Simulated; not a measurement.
# MgBH (singlet): wave-function methods side by side at scale of all distances = 0.867, cc-pVDZ, part 2 of 2

Gaussian basis; cc-pVDZ, core rule «outside noble gas», up to 6 orbitals frozen. Earlier steps stand in the parts before.

## (8) CCSDT(Q) on UHF

File in.yaml:

```yaml
crystal:
  periodic: [false, false, false]
  atoms:
    - {symbol: B, position_ang: [0.000000, -0.164614, 1.379265]}
    - {symbol: Mg, position_ang: [0.000000, 0.039162, -0.687718]}
    - {symbol: H, position_ang: [0.000000, 0.821274, 1.789534]}
basis:
  gaussian: {orbitals: cc-pVDZ}
magnetization: {spin_polarized: true, initial_magnetization: 0}
correlation: {method: ccsdt_q, electrons: outside_noble_gas}
```

Launch:

```bash
$ dft run in.yaml --threads 1 --pin off --events-out ev --progress --plain --max-ram 2393MiB
```

Log, cut to the lines that bear on the results:

```text
Functional definition: HF
  name "HF"
  cite "Fock, Z. Phys. 61, 126 (1930) doi:10.1007/BF01340294"
  parent pbe
[...]
672 factors; integrals over basis functions are off by at most 2.0e-7 eV
[...]
mean field -6115.26329297 eV, -224.7317809423 hartree, gradient 3.9e-6 eV, S^2 0.892411; 21 other end points of the search recorded, 0 dependent functions left out
determinant -6115.26329297 eV, -224.7317809423 hartree, with singles and doubles -6118.05327477 eV, -224.8343108824 hartree
determinant -6114.72183502 eV, -224.7118827296 hartree, with singles and doubles -6117.54629495 eV, -224.8156797176 hartree
determinant -6113.84005748 eV, -224.6794780027 hartree, with singles and doubles -6117.39533183 eV, -224.8101319252 hartree
determinant -6113.44276041 eV, -224.6648776049 hartree, with singles and doubles -6116.85209298 eV, -224.7901682658 hartree
[...]
determinant -6115.26329297 eV, -224.7317809423 hartree, with singles and doubles -6118.10548413 eV, -224.8362295410 hartree
determinant -6114.72183502 eV, -224.7118827296 hartree, with singles and doubles -6117.55869199 eV, -224.8161353003 hartree
determinant -6114.35146030 eV, -224.6982717097 hartree, with singles and doubles -6118.13726925 eV, -224.8373976225 hartree
6 core orbitals not correlated: weight in the atoms' cores, before any rotation towards them, 1.000 or more for the frozen orbitals, at most 0.000 for the correlated occupied ones
reference -6115.26329297 eV, -224.7317809423 hartree; 3, 3 occupied and 28, 28 virtual orbitals, 672 factors
second order -2.03659601 eV of doubles, -0.00000000 eV of singles
cycle   1  -2.48934779 eV  change   -4.5e-1 eV  update   7.0e-2
[...]
cycle  33  -3.08125060 eV  change   -9.0e-8 eV  update   1.0e-7
perturbative correction -0.02119273 eV, -0.0007788183 hartree
Total energy: -6118.36573629 eV, -224.8457936315 hartree
```

It took 12 s on 1 thread of Intel Xeon at 2.60GHz, shared host.

From the report: ⟨S²⟩ of the determinant 0.892 (pure singlet: 0.00); correlation -3.1024 eV; T1 0.147; largest double amplitude 0.40. The determinant of CCSDT(Q) (⟨S²⟩ 0.89) is far from a pure spin state, so its energy mixes those of several spin states; high orders of coupled cluster remove much of that, low ones don't.

## (9) CASSCF and MRCISD+Q, 2 electrons in 2 orbitals

in.yaml: that of step 8 with these lines changed.

```diff
@@ -8,3 +8,2 @@
   gaussian: {orbitals: cc-pVDZ}
-magnetization: {spin_polarized: true, initial_magnetization: 0}
-correlation: {method: ccsdt_q, electrons: outside_noble_gas}
+correlation: {method: fic_mrcisd_q, electrons: outside_noble_gas, active_space: {window: {electrons: 2, orbitals: 2}}}
```

The command is unchanged.

Log, cut to the lines that bear on the results:

```text
Functional definition: HF
  name "HF"
  cite "Fock, Z. Phys. 61, 126 (1930) doi:10.1007/BF01340294"
  parent pbe
[...]
341 factors; integrals over basis functions are off by at most 6.4e-4 eV
[...]
mean field -6114.35142896 eV, -224.6982705579 hartree, gradient 2.7e-6 eV, S^2 0.000000; 5 other end points of the search recorded, 0 dependent functions left out; unrestricted orbitals would lower it
reference -6114.35142896 eV, -224.6982705579 hartree; 9, 9 occupied and 28, 28 virtual orbitals, 341 factors
state -6115.42524326 eV, -224.7377325056 hartree
contracted CI cycle   1: correlation 0.00000000 eV, 0.0000000000 hartree, residual 1.14e1 eV
contracted CI cycle   2: correlation -2.60185083 eV, -0.0956162542 hartree, residual 1.76e0 eV
contracted CI cycle   3: correlation -2.69039051 eV, -0.0988700277 hartree, residual 6.05e-1 eV
contracted CI cycle   4: correlation -2.70297148 eV, -0.0993323698 hartree, residual 2.58e-1 eV
contracted CI cycle   5: correlation -2.70525836 eV, -0.0994164112 hartree, residual 1.19e-1 eV
contracted CI cycle   6: correlation -2.70583774 eV, -0.0994377028 hartree, residual 6.65e-2 eV
contracted CI cycle   7: correlation -2.70601819 eV, -0.0994443344 hartree, residual 3.44e-2 eV
contracted CI cycle   8: correlation -2.70606277 eV, -0.0994459724 hartree, residual 1.72e-2 eV
contracted CI cycle   9: correlation -2.70607286 eV, -0.0994463433 hartree, residual 7.84e-3 eV
contracted CI cycle  10: correlation -2.70607478 eV, -0.0994464140 hartree, residual 3.03e-3 eV
contracted CI cycle  11: correlation -2.70607507 eV, -0.0994464246 hartree, residual 1.23e-3 eV
contracted CI cycle  12: correlation -2.70607512 eV, -0.0994464265 hartree, residual 5.43e-4 eV
state -6115.42524326 eV, -224.7377325056 hartree; corrected -6118.35246564 eV, -224.8453059440 hartree
Total energy: -6118.35246564 eV, -224.8453059440 hartree
```

It took 0.84 s on 1 thread of Intel Xeon at 2.60GHz, shared host.

From the report: 4 determinants; active occupations 1.64, 0.36.

## (10) CASSCF and NEVPT2, 2 electrons in 2 orbitals

in.yaml: that of step 9 with these lines changed.

```diff
@@ -8,2 +8,2 @@
   gaussian: {orbitals: cc-pVDZ}
-correlation: {method: fic_mrcisd_q, electrons: outside_noble_gas, active_space: {window: {electrons: 2, orbitals: 2}}}
+correlation: {method: sc_nevpt2, electrons: outside_noble_gas, active_space: {window: {electrons: 2, orbitals: 2}}}
```

Launched as before.

Log:

```text
Functional definition: HF
  name "HF"
  cite "Fock, Z. Phys. 61, 126 (1930) doi:10.1007/BF01340294"
  parent pbe
  exchange = exact_x
  correlation = 0
341 factors; integrals over basis functions are off by at most 6.4e-4 eV
mean field evaluation 1: about -6113.8192 eV, gradient 8.5e0 eV
mean field evaluation 2: about -6113.8285 eV, gradient 8.5e0 eV
mean field evaluation 4: about -6114.3314 eV, gradient 1.1e0 eV
mean field evaluation 8: about -6114.3514 eV, gradient 1.4e-3 eV
mean field evaluation 16: about -6111.7592 eV, gradient 1.7e0 eV
mean field evaluation 32: about -6114.3514 eV, gradient 6.9e-4 eV
mean field evaluation 64: about -6110.6620 eV, gradient 3.3e0 eV
mean field -6114.35142896 eV, -224.6982705579 hartree, gradient 2.7e-6 eV, S^2 0.000000; 5 other end points of the search recorded, 0 dependent functions left out; unrestricted orbitals would lower it
reference -6114.35142896 eV, -224.6982705579 hartree; 9, 9 occupied and 28, 28 virtual orbitals, 341 factors
state -6115.42524326 eV, -224.7377325056 hartree
state -6115.42524326 eV, -224.7377325056 hartree; corrected -6117.56498698 eV, -224.8163666369 hartree
Total energy: -6117.56498698 eV, -224.8163666369 hartree
```

Wall time 0.7 s (1 thread of Intel Xeon at 2.60GHz, shared host).

From the report: 4 determinants; active occupations 1.64, 0.36.

## (11) Full CI

in.yaml: that of step 10 with these lines changed.

```diff
@@ -8,2 +8,2 @@
   gaussian: {orbitals: cc-pVDZ}
-correlation: {method: sc_nevpt2, electrons: outside_noble_gas, active_space: {window: {electrons: 2, orbitals: 2}}}
+correlation: {method: fci, electrons: outside_noble_gas}
```

The command is unchanged.

Log, cut to the lines that bear on the results:

```text
Functional definition: HF
  name "HF"
  cite "Fock, Z. Phys. 61, 126 (1930) doi:10.1007/BF01340294"
  parent pbe
[...]
672 factors; integrals over basis functions are off by at most 2.0e-7 eV
[...]
mean field -6114.35146030 eV, -224.6982717097 hartree, gradient 2.8e-6 eV, S^2 0.000000; 5 other end points of the search recorded, 0 dependent functions left out; unrestricted orbitals would lower it
determinant -6114.35146030 eV, -224.6982717097 hartree, with singles and doubles -6118.13712116 eV, -224.8373921805 hartree
determinant -6111.79636188 eV, -224.6043735748 hartree, with singles and doubles -6115.58658946 eV, -224.7436618693 hartree
6 core orbitals not correlated: weight in the atoms' cores, before any rotation towards them, 1.000 or more for the frozen orbitals, at most 0.000 for the correlated occupied ones
reference -6114.35146030 eV, -224.6982717097 hartree; 3, 3 occupied and 28, 28 virtual orbitals, 672 factors
state -6118.36488606 eV, -224.8457623859 hartree
Total energy: -6118.36488606 eV, -224.8457623859 hartree
```

Wall time 48 s (1 thread of Intel Xeon at 2.60GHz, shared host); peak memory 0.97 GiB.

From the report: 10,116,793 determinants, symmetry A'.

## (12) How many determinants matter

Natural occupations of the FCI state about the gap (report; correlated orbitals 1 to 10): 1.960, 1.905, 1.682, 0.261, 0.065, 0.029, 0.019, 0.019, 0.015, 0.009. The count of effectively unpaired electrons, Σ n²(2 − n)², is 0.56; a single determinant of this spin has 0.

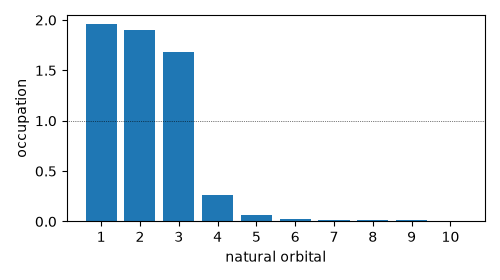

Natural occupations of the FCI state.

## (13) All levels against the top one

The yardstick is full CI for this spin, exact in this basis with these frozen cores. Rows without a time are mean-field rows or come out of runs for another level: lower rungs of the coupled-cluster runs, CASSCF and MRCISD of the multireference runs, or the Hartree-Fock search. The times of RCCSD(T), UCCSD(T) include forces.

Differences are taken before rounding.

| method | energy from the lowest RHF (meV) | from FCI (meV) | time |
| --- | --- | --- | --- |
| RHF | 0.0 | +4013.5 |  |
| UHF | -911.8 | +3101.6 |  |
| RMP2 | -2825.5 | +1187.9 |  |
| UMP2 | -2948.4 | +1065.1 |  |
| CISD | -3508.5 | +504.9 | 0.6 s |
| RCCSD | -3783.9 | +229.5 |  |
| UCCSD | -3754.0 | +259.4 |  |
| RCCSD(T) | -3966.3 | +47.2 | 0.96 s |
| UCCSD(T) | -3878.9 | +134.6 | 6 s |
| BCCD(T) | -3962.6 | +50.9 | 0.87 s |
| RCCSDT | -3999.0 | +14.4 |  |
| UCCSDT | -3993.1 | +20.3 |  |
| RCCSDT(Q) | -4011.7 | +1.8 | 2.1 s |
| UCCSDT(Q) | -4014.3 | -0.9 | 12 s |
| CASSCF pair | -1073.8 | +2939.6 |  |
| NEVPT2 pair | -3213.6 | +799.9 | 0.7 s |
| MRCISD pair | -3779.9 | +233.6 |  |
| MRCISD+Q pair | -4001.0 | +12.4 | 0.84 s |
| FCI | -4013.5 | 0 | 48 s |

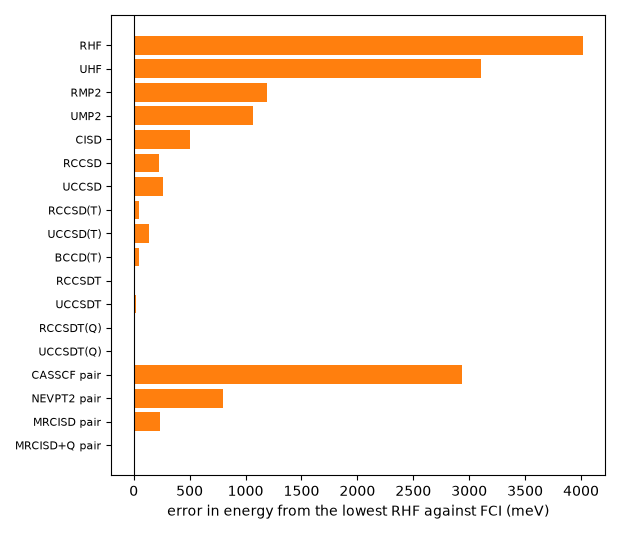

Deviations from FCI, method by method.

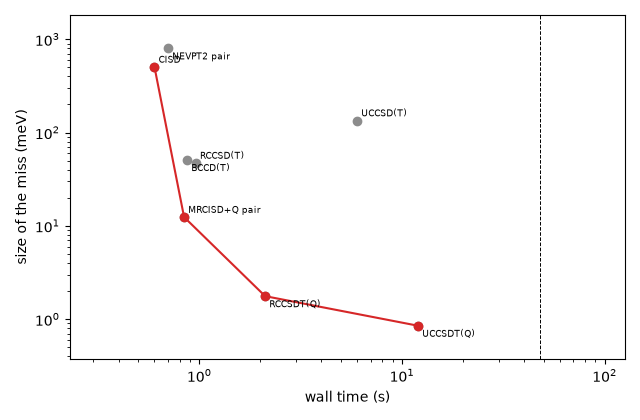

Miss against cost. Red marks the levels that no quicker level drawn beats (of those quicker than the yardstick), and the dashed line is the time of FCI. Times are from a shared host.

## (14) Outcome

This closing draws on all 2 parts.

| quantity | value |
| --- | --- |
| FCI from the RHF energy | -4.0135 eV |
| RMP2 from FCI | +1187.9 meV |
| UMP2 from FCI | +1065.1 meV |
| RCCSD from FCI | +229.5 meV |
| RCCSD(T) from FCI | +47.2 meV |
| UCCSD(T) from FCI | +134.6 meV |
| RCCSDT(Q) from FCI | +1.8 meV |
| UCCSDT(Q) from FCI | -0.9 meV |
| NEVPT2 pair from FCI | +799.9 meV |
| MRCISD+Q pair from FCI | +12.4 meV |
| levels within 1 kcal/mol (43 meV) | RCCSDT, UCCSDT, RCCSDT(Q), UCCSDT(Q), MRCISD+Q pair |
| T1 diagnostic | 0.041 |
| effectively unpaired electrons | 0.56 |

In words: RCCSD(T) lands +47.2 meV from the yardstick (1.2 % of the correlation energy). CCSD(T) misses by +47.2 meV on the restricted determinant and by +134.6 meV on the unrestricted one; the two need not hold the same state or core. The occupations show static correlation (0.56 effectively unpaired electrons where one determinant has 0). Of the multireference levels listed MRCISD+Q pair comes nearest in total energy (+12.4 meV), which doesn't show that its space is the better one. These misses are within one basis, not against nature.

For cost: UCCSDT(Q) gets within 0.9 meV in 12 s, where FCI took 48 s; the quickest level in the cost chart, CISD, takes 0.6 s and misses by 504.9 meV.
